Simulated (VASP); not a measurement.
# Electron bands of LaS₂, by element

LaS₂ (space group P4/nmm, No. 129), a = 3.935 Å and c = 8.090 Å. Calculated in VASP with the r²SCAN functional (8 × 8 × 4 k-points). The size of the dots shows how much of each state lies on each element, as shares of the weight projected on atoms.

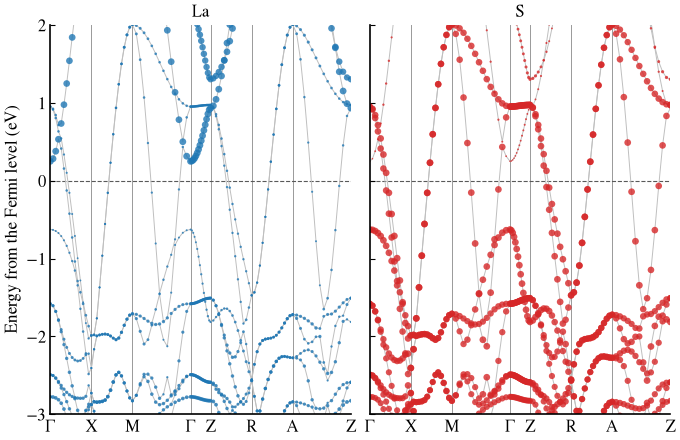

Within 0.3 eV of the Fermi level the states on these lines have 71 % of their weight on S and 29 % on La. Whether LaS₂ takes this structure at room conditions isn't tested here.

Measured cost: 5.5 min on 4 MPI ranks of Intel Xeon 6975P-C (Granite Rapids), shared host (VASP, SCF and bands, r2SCAN, LaS2, 6 atoms, k-mesh 8×8×4, cutoff 400 eV).
